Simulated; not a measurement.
## MnCo: 5 runs along one coordinate

System: MnCo (Pm-3m, 2 atoms in the cell).
Method: Kohn-Sham DFT of a periodic cell, PBEsol, built-in PAW, spin-polarised.

The 5 runs differ only in the geometry, by an even scaling of the cell at fixed fractional positions. The structure derives from a Materials Project entry.

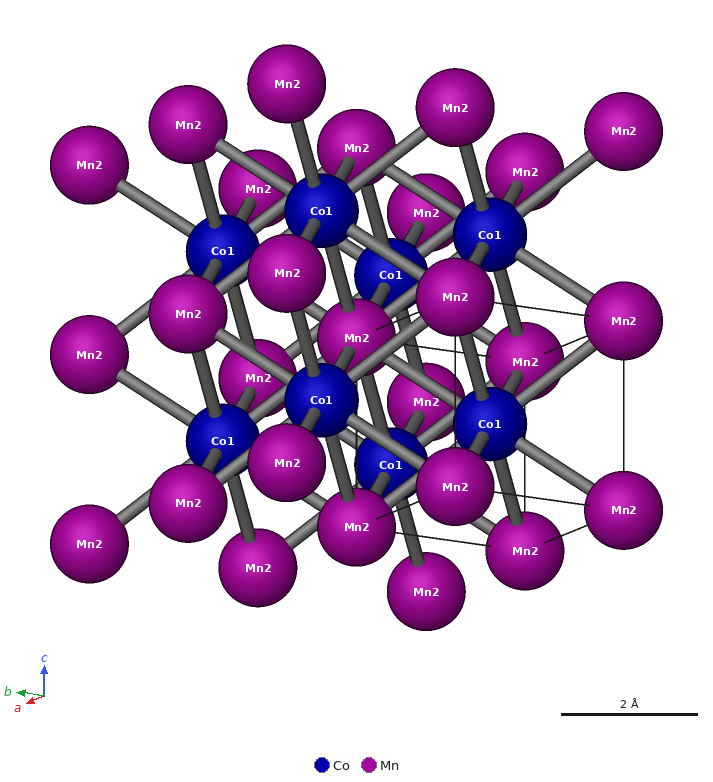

Figure 1. The structure of run 3 (ball-and-stick view of the cell of the calculation, repeated 2 × 2 × 2, seen at an oblique angle; atoms are numbered from 1 in the order of the input).

## Input of run 3
```yaml
crystal:
  lattice:
    - [2.872498564, 0.0, 0.0]
    - [0.0, 2.872498564, 0.0]
    - [0.0, 0.0, 2.872498564]
  atoms:
    - { symbol: Co, position: [0.5, 0.5, 0.5], spin: 2.0 }
    - { symbol: Mn, position: [0.0, 0.0, 0.0], spin: 4.0 }
hamiltonian:
  xc: pbesol
  pseudopotentials: { kind: paw }
magnetization:
  spin_polarized: true
kpoints:
  mp_grid: { grid: [9, 9, 9] }
scf:
  occupations: { method: fermi_dirac, width: 0.05 }
output:
  forces: true
  stress: true
  eigenvalues: true
```

Command:
```bash
dft run input.yaml --threads 2 --pin off --max-ram 5632MiB --backend cpu --events-out ev --progress --plain --runs-dir out
```

Run 4 differs from it as follows:
```diff
-    - [2.872498564, 0.0, 0.0]
-    - [0.0, 2.872498564, 0.0]
-    - [0.0, 0.0, 2.872498564]
+    - [2.8911516747, 0.0, 0.0]
+    - [0.0, 2.8911516747, 0.0]
+    - [0.0, 0.0, 2.8911516747]
```

## Results, with one run withheld

```csv
run,volume per atom (Å³),"free energy per atom, from the lowest run given (meV)",pressure (GPa)
1,10.921,0.00,3.44
2,11.618,14.28,−9.38
3,11.851,30.42,−12.82
4,12.083,?,?
5,12.316,76.11,−18.42
```

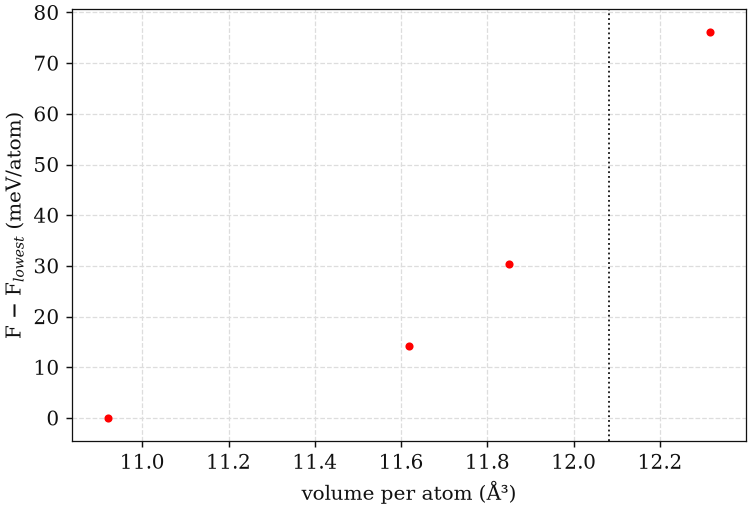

Figure 2. Free energy per atom of the runs given; the dotted line marks run 4.

What should run 4 give?

A quadratic polynomial in V^(−2/3) (the Birch–Murnaghan form), fitted to the 4 runs given, misses them by at most 0.04 meV per atom. With x = V^(−2/3) − 0.19450 Å⁻², it reads F = 16.709 − 5563 x + 4.1966e+05 x² (meV per atom). At run 4 it gives 51.08 meV per atom, and the run itself gives 51.24. The slope of the fit gives a pressure −dF/dV of −15.81 GPa there, and the run prints −15.81 GPa. The fit has its minimum at 11.086 Å³ per atom, where V d²F/dV² gives 218 GPa: the bulk modulus at this level, since symmetry fixes the shape and the positions.

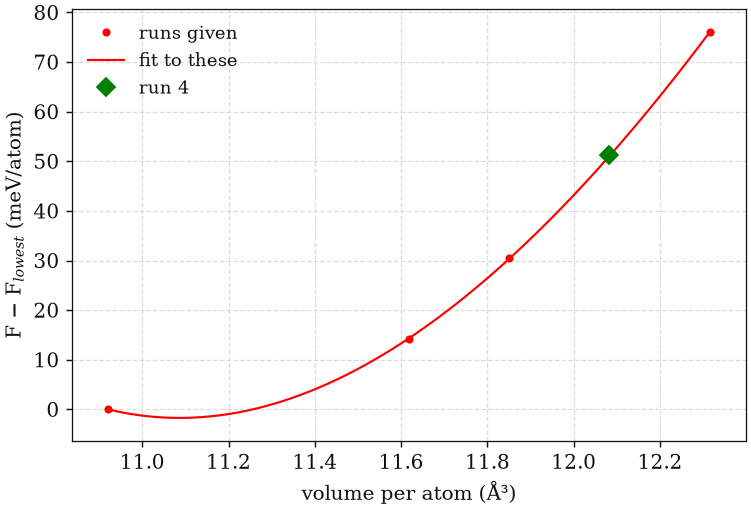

Figure 3. The fit and the withheld run.

## Output, shortened to warnings, some set-up lines, iterations and results (run 4)
```
Basis set: ecut = 420 eV, 461 PW (Γ), exchange–correlation on 40×40×40 points (8 copies of the dense FFT grid, shifted against one another)
Symmetry: 48 space group operations
k-points: 35 of 729
Initial density: superposition of atomic densities (chi_scale 0.1, normalization cell)
[...]
SCF iter   1: F=—  HF=-8962.099403 eV  |F-HF|=—  |Δ(HF+E_count)|=         —  Δρ=1.60e-1 (↑1.60e-1 ↓7.66e-2)  dr2=2.91e0  dr2_m=2.48e0  M=3.925 μB ∫|m|=3.974 μB  β_m=0.30  …
SCF iter   2: F=—  HF=-8960.711820 eV  |F-HF|=—  |Δ(HF+E_count)|=    1.39e0  Δρ=7.29e-2 (↑7.29e-2 ↓4.94e-2)  dr2=3.23e-1  dr2_m=7.76e-1  M=3.991 μB ∫|m|=4.065 μB  β_m=0.41  …
SCF iter   3: F=—  HF=-8961.187506 eV  |F-HF|=—  |Δ(HF+E_count)|=   4.76e-1  Δρ=3.51e-2 (↑3.51e-2 ↓2.24e-2)  dr2=1.47e-1  dr2_m=1.41e-1  M=4.005 μB ∫|m|=4.121 μB  β_m=0.49  …
SCF iter   4: F=—  HF=-8961.427050 eV  |F-HF|=—  |Δ(HF+E_count)|=   2.40e-1  Δρ=3.84e-2 (↑1.97e-2 ↓3.84e-2)  dr2=5.48e-1  dr2_m=3.98e-2  M=4.017 μB ∫|m|=4.126 μB  β_m=0.42  …
SCF iter   5: F=—  HF=-8961.537510 eV  |F-HF|=—  |Δ(HF+E_count)|=   1.10e-1  Δρ=1.95e-2 (↑8.80e-3 ↓1.95e-2)  dr2=1.06e-1  dr2_m=1.36e-2  M=4.048 μB ∫|m|=4.169 μB  β_m=0.67  …
SCF iter   6: F=—  HF=-8961.583894 eV  |F-HF|=—  |Δ(HF+E_count)|=   4.64e-2  Δρ=4.34e-3 (↑2.41e-3 ↓4.34e-3)  dr2=5.41e-3  dr2_m=1.37e-3  M=4.044 μB ∫|m|=4.168 μB  β_m=0.65  …
SCF iter   7: F=—  HF=-8961.586383 eV  |F-HF|=—  |Δ(HF+E_count)|=   2.49e-3  Δρ=1.41e-3 (↑1.41e-3 ↓3.51e-4)  dr2=2.83e-4  dr2_m=9.07e-5  M=4.048 μB ∫|m|=4.176 μB  β_m=0.82  …
SCF iter   8: F=—  HF=-8961.586358 eV  |F-HF|=—  |Δ(HF+E_count)|=   2.55e-5  Δρ=3.71e-4 (↑1.13e-4 ↓3.71e-4)  dr2=3.97e-5  dr2_m=7.27e-6  M=4.049 μB ∫|m|=4.177 μB  β_m=0.83  …
SCF iter   9: F=—  HF=-8961.586362 eV  |F-HF|=—  |Δ(HF+E_count)|=   4.02e-6  Δρ=1.59e-4 (↑5.77e-5 ↓1.59e-4)  dr2=4.14e-6  dr2_m=2.05e-6  M=4.049 μB ∫|m|=4.177 μB  β_m=0.92  …
SCF iter  10: F=—  HF=-8961.586362 eV  |F-HF|=—  |Δ(HF+E_count)|=   3.31e-7  Δρ=4.84e-5 (↑4.84e-5 ↓3.37e-5)  dr2=9.31e-7  dr2_m=5.26e-8  M=4.049 μB ∫|m|=4.177 μB  β_m=0.96  …
SCF iter  11: F=—  HF=-8961.586362 eV  |F-HF|=—  |Δ(HF+E_count)|=   5.90e-8  Δρ=8.97e-6 (↑7.84e-6 ↓8.97e-6)  dr2=2.99e-8  dr2_m=5.11e-9  M=4.049 μB ∫|m|=4.177 μB  β_m=0.98  …
SCF iter  12: F=-8961.586362 eV  HF=-8961.586362 eV  |F-HF|=7.73e-10  |Δ(HF+E_count)|=   1.26e-9  Δρ=1.23e-6 (↑1.23e-6 ↓9.13e-7)  dr2=8.46e-10  dr2_m=3.83e-11  M=4.049 μB …
SCF 1 converged in 12 iterations: F = -8961.586362 eV  dr2 = 8.46e-10
SCF converged after 12 iterations
Magnetization: 4.0491 μB (18.0245 up, 13.9755 down)
Absolute magnetization: 4.1776 μB (∫|ρ↑−ρ↓|, with the PAW one-centre terms)
Spin contamination: 0.0921 ħ² per cell (⟨S²⟩ above its minimum at these occupations)
Per-site moments (μB) at R_I (Å): [(1.2133969614920002, 1.032821953549701), (2.8049793278138275, 1.032821953549701)]
Free energy (F): -8961.586362 eV
Harris-Foulkes:  -8961.586362 eV  (|F-HF|=7.73e-10)
Internal energy: -8961.571781 eV  (E = F + TS)
E sigma→0 (E₀):  -8961.579071 eV
Entropy (-TS):   -0.014582 eV (-7.291 meV/atom)
Fermi energy:    16.896355 eV
--- Per-component energies (eV) ---
  E_band       = -471.479305
  E_kinetic    = 756.166558
  E_local      = -4694.608676  (includes V_loc(G=0)·N_el)
  E_nonlocal   = 699.316776
  E_hartree    = 1950.244486
  E_xc         = -270.019986
  E_vxc        = -348.790870  (∫ρ·V_xc dr)
  E_paw        = -2752.754807  (= ΣΔE_a)
  E_vpaw       = -784.052967  (= ΣTr[D̂ρ^β])
  E_aug_tail   = 0.000117  (compensation charges beyond the density's cutoff)
  E_ewald      = -4650.274319
  E_core_change = 0.358070  (= ΣΔE_core)
  E_smearing   = -0.014582  (= −TS)
  E_closure    = -0.000000  (closes the sum)
  Σ components = -8961.586362   (vs F -8961.586362, Δ=0.00e0)
--- Forces (eV/Å), atoms counted from 1 ---
  atom   1  Co    -0.00000000    -0.00000000    -0.00000000
  atom   2  Mn    -0.00000000     0.00000000     0.00000000
  max |Σ_I F_I| component: 2.14e-29 eV/Å
--- Stress (GPa, compression-positive) ---
      -15.811216       0.000000       0.000000
       -0.000000     -15.811216       0.000000
        0.000000       0.000000     -15.811216
  P = ⅓ Tr σ = -15.8112 GPa (-158.112 kbar)
```

Time and hardware: 5 timed runs behind this (PBEsol single point; inputs of 2 atoms) took 2 to 2.3 s of wall time each (median 2 s), on 2 threads of Arm Neoverse V2. The hosts were shared, so the times are rough. The program was a development build.
